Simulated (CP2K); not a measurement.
# NF3 (SMILES FN(F)F) at HF/3-21G

What is the vertical ionisation energy of NF3 at HF/3-21G? 

The calculation is run with CP2K 2026.2.

**Experimental background.**

NIST CCCBDB quotes, for the gas: dipole moment 0.23 D.

The runs below are set against these values where they give the same quantity.

## Step 1: The molecule

The species is NF3 (4 atoms), meant as a singlet with charge 0. SMILES: `FN(F)F`. The shape is that of a PBE0-D4/def2-TZVP optimisation.

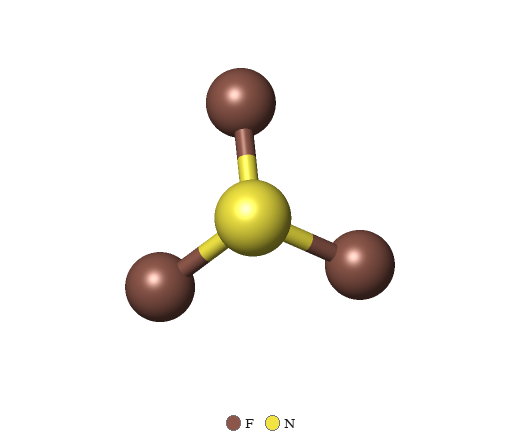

The structure, seen from a chosen angle (fluorine brown, nitrogen yellow).

## Step 2: The energy at HF/3-21G

Input file qs.inp:

```
&GLOBAL
    PROJECT qs
    RUN_TYPE ENERGY
    PRINT_LEVEL MEDIUM
&END GLOBAL
&FORCE_EVAL
    METHOD Quickstep
    &DFT
        BASIS_SET_FILE_NAME ./3_21g.basis
        POTENTIAL_FILE_NAME POTENTIAL
        CHARGE 0
        MULTIPLICITY 1
        ! Quickstep
        &QS
            METHOD GAPW
            EPS_DEFAULT 1.0E-10
        &END QS
        ! plane-wave cutoff in Ry
        &MGRID
            CUTOFF 280
            REL_CUTOFF 50
            NGRIDS 4
        &END MGRID
        ! cluster boundary conditions
        &POISSON
            PERIODIC NONE
            POISSON_SOLVER MULTIPOLE
        &END POISSON
        ! self-consistent field
        &SCF
            SCF_GUESS ATOMIC
            EPS_SCF 1.0E-07
            MAX_SCF 150
            ADDED_MOS 10
            &DIAGONALIZATION
                ALGORITHM STANDARD
            &END DIAGONALIZATION
            &MIXING
                METHOD DIRECT_P_MIXING
                ALPHA 0.4
            &END MIXING
        &END SCF
        &XC
            &XC_FUNCTIONAL NONE
            &END XC_FUNCTIONAL
            ! exact exchange
            &HF
                FRACTION 1
                &SCREENING
                    EPS_SCHWARZ 1.0E-10
                    SCREEN_ON_INITIAL_P F
                &END SCREENING
                &INTERACTION_POTENTIAL
                    POTENTIAL_TYPE COULOMB
                &END INTERACTION_POTENTIAL
                &MEMORY
                    MAX_MEMORY 1050
                &END MEMORY
            &END HF
        &END XC
        &PRINT
            &MOMENTS
                PERIODIC F
                REFERENCE COM
                MAX_MOMENT 1
            &END MOMENTS
            &MO ON
                ENERGIES T
                OCCUPATION_NUMBERS T
                NDIGITS 6
                &EACH
                    QS_SCF 0
                &END EACH
                ADD_LAST NUMERIC
            &END MO
            &LOWDIN ON
            &END LOWDIN
            &HIRSHFELD OFF
            &END HIRSHFELD
        &END PRINT
    &END DFT
    &SUBSYS
        &CELL
            ABC [angstrom] 8.3 9.1 8.6
            PERIODIC NONE
        &END CELL
        &COORD
            F      0.614010     0.000340     1.066930
            N      0.353420    -0.074150    -0.266250
            F     -0.636280    -1.006490    -0.312240
            F     -0.331150     1.080310    -0.488440
        &END COORD
        &TOPOLOGY
            &CENTER_COORDINATES
            &END CENTER_COORDINATES
        &END TOPOLOGY
        &KIND F
            BASIS_SET 3-21G
            POTENTIAL ALL
            LEBEDEV_GRID 194
            RADIAL_GRID 100
        &END KIND
        &KIND N
            BASIS_SET 3-21G
            POTENTIAL ALL
            LEBEDEV_GRID 194
            RADIAL_GRID 100
        &END KIND
    &END SUBSYS
&END FORCE_EVAL
```

Launch:

```
$ OMP_NUM_THREADS=1 cp2k.psmp -i qs.inp -o qs.out
```

The program printed:

```text
CP2K| version string:                                       CP2K version 2026.2
[...]
 GLOBAL| Method name                                                        CP2K
[...]
 GLOBAL| Run type                                                         ENERGY
[...]
 DFT| Spin restricted Kohn-Sham (RKS) calculation                            RKS
 DFT| Multiplicity                                                             1
[...]
 DFT| Charge                                                                   0
[...]
 QS| Method:                                                                GAPW
[...]
 QS| Density cutoff [a.u.]:                                                140.0
[...]
 QS| Relative density cutoff [a.u.]:                                        25.0
[...]
                             - Atoms:                                          4
[...]
                             - Spherical basis functions:                     36
[...]
 Number of electrons:                                                         34
[...]
     1 P_Mix/Diag. 0.40E+00    0.3     0.34334769      -350.9626500720 -3.51E+02
[...]
    20 DIIS/Diag.  0.33E-07    0.2     6.1197E-09      -350.6278721754  2.84E-13
  *** SCF run converged in    20 steps ***
[...]
  Overlap energy of the core charge distribution:               0.00000000009658
  Self energy of the core charge distribution:               -361.48974579757913
  Core Hamiltonian energy:                                    -20.54604865793714
  Hartree energy:                                              53.58660204180708
  Exchange-correlation energy:                                  0.00000000000000
  Hartree-Fock Exchange energy:                               -36.60002022776699
[...]
                     Mulliken Population Analysis
 #  Atom  Element  Kind  Atomic population                           Net charge
       1     F        1          9.235892                             -0.235892
       2     N        2          6.292686                              0.707314
       3     F        1          9.235691                             -0.235691
       4     F        1          9.235730                             -0.235730
 # Total charge                             34.000000                  0.000000
[...]
  Dipole moment [Debye]
    X=  0.2799980E+00 Y= -0.5903336E-01 Z= -0.2123810E+00  Total=      0.3563559
 ENERGY| Total FORCE_EVAL ( QS ) energy [hartree]           -350.627872175416371
[...]
```

Wall time 4.2 s (1 thread of Arm Neoverse V1, shared host); peak memory 0.39 GiB.

## Step 3: The doublet cation, same level

Input file molecule.xyz:

```xyz
4

F      0.614010     0.000340     1.066930
N      0.353420    -0.074150    -0.266250
F     -0.636280    -1.006490    -0.312240
F     -0.331150     1.080310    -0.488440
```

Input file calc.inp:

```
&global
 project_name calc
 run_type ENERGY
 print_level MEDIUM
&end global

&force_eval
 method Quickstep
 &dft
  basis_set_file_name ./3_21g.basis
  potential_file_name POTENTIAL
  charge 1
  multiplicity 2
  uks T
  &qs
   method GAPW
   eps_default 1.0E-10
  &end qs
  &mgrid
   cutoff 280
   rel_cutoff 50
   ngrids 4
  &end mgrid
  &poisson
   periodic NONE
   poisson_solver MULTIPOLE
  &end poisson
  ! self-consistent field
  &scf
   scf_guess ATOMIC
   eps_scf 1.0E-06
   max_scf 40
   &ot
    minimizer CG
    preconditioner FULL_ALL
   &end ot
   &outer_scf
    eps_scf 1.0E-06
    max_scf 10
   &end outer_scf
  &end scf
  ! exchange and correlation
  &xc
   &xc_functional NONE
   &end xc_functional
   ! exact exchange
   &hf
    fraction 1
    &screening
     eps_schwarz 1.0E-10
    &end screening
    &memory
     max_memory 1050
    &end memory
   &end hf
  &end xc
  &print
   &moments
    periodic F
    reference COM
    max_moment 1
   &end moments
   &mo_cubes
    nlumo 5
    nhomo -1
    write_cube F
   &end mo_cubes
   &lowdin ON
   &end lowdin
   &hirshfeld OFF
   &end hirshfeld
  &end print
 &end dft
 &subsys
  ! vacuum box
  &cell
   abc 8.3 9.1 8.6
   periodic NONE
  &end cell
  &topology
   coord_file_name molecule.xyz
   coord_file_format XYZ
   &center_coordinates
   &end center_coordinates
  &end topology
  &kind F
   basis_set 3-21G
   potential ALL
   lebedev_grid 194
   radial_grid 100
  &end kind
  &kind N
   basis_set 3-21G
   potential ALL
   lebedev_grid 194
   radial_grid 100
  &end kind
 &end subsys
&end force_eval
```

Launch:

```
$ OMP_NUM_THREADS=1 cp2k.psmp -i calc.inp > calc.out 2>&1
```

The program printed:

```text
CP2K| version string:                                       CP2K version 2026.2
[...]
 GLOBAL| Method name                                                        CP2K
[...]
 GLOBAL| Run type                                                         ENERGY
[...]
 DFT| Spin unrestricted (spin-polarized) Kohn-Sham calculation               UKS
 DFT| Multiplicity                                                             2
[...]
 DFT| Charge                                                                   1
[...]
 QS| Method:                                                                GAPW
[...]
 QS| Density cutoff [a.u.]:                                                140.0
[...]
 QS| Relative density cutoff [a.u.]:                                        25.0
[...]
                             - Atoms:                                          4
[...]
                             - Spherical basis functions:                     36
[...]
 Number of electrons:                                                         17
[...]
     1 OT CG       0.15E+00    0.4     0.29965865      -331.6626609706 -3.32E+02
[...]
     8 OT CG       0.62E+00    0.3     0.00000081      -350.1442157232 -1.27E-09
  *** SCF run converged in     8 steps ***
[...]
  Overlap energy of the core charge distribution:               0.00000000009658
  Self energy of the core charge distribution:               -361.48974579757913
  Core Hamiltonian energy:                                    -21.67252581019170
  Hartree energy:                                              54.53281691157323
  Exchange-correlation energy:                                  0.00000000000000
  Hartree-Fock Exchange energy:                               -36.01471229991536
[...]
                     Mulliken Population Analysis
 #  Atom  Element  Kind  Atomic population (alpha,beta) Net charge  Spin moment
       1     F        1         4.553997     4.433422     0.012581     0.120575
       2     N        2         3.338207     2.699733     0.962060     0.638474
       3     F        1         4.553842     4.433576     0.012581     0.120266
       4     F        1         4.553954     4.433269     0.012777     0.120685
 # Total charge and spin       17.000000    16.000000     1.000000     1.000000
[...]
  Dipole moment [Debye]
    X=  0.1293235E+01 Y= -0.2708605E+00 Z= -0.9741947E+00  Total=      1.6416085
[...]
 HOMO - LUMO gap [eV] :   16.505777
 ENERGY| Total FORCE_EVAL ( QS ) energy [hartree]           -350.144215723202535
[...]
```

It took 24 s on 1 thread of Arm Neoverse V1, shared host; peak memory 0.41 GiB.

## Step 4: Results

Level: HF/3-21G.

| quantity | value |
| --- | --- |
| singlet NF3: total energy | -350.62787 Eh |
| singlet NF3: dipole moment | 0.36 D |
| singlet NF3: HOMO energy | -14.76 eV |
| singlet NF3: LUMO energy | 7.04 eV |
| singlet NF3: HOMO–LUMO gap | 21.80 eV |
| doublet cation: total energy | -350.14422 Eh |
| doublet cation: HOMO energy (highest over α and β) | -27.18 eV |
| doublet cation: LUMO energy (lowest over α and β) | -11.44 eV |
| doublet cation: ⟨S²⟩ | 0.782 |
| vertical ionisation energy (to the doublet cation) | 13.161 eV |

In words: The vertical ionisation energy comes to 13.16 eV (303 kcal/mol). −ε(HOMO) before ionisation, 14.76 eV, is 1.60 eV above this ionisation energy. At HF/3-21G: Experiment gives 0.23 D for the dipole moment (NIST CCCBDB), so the computed value is 0.13 D (55 %) too high.
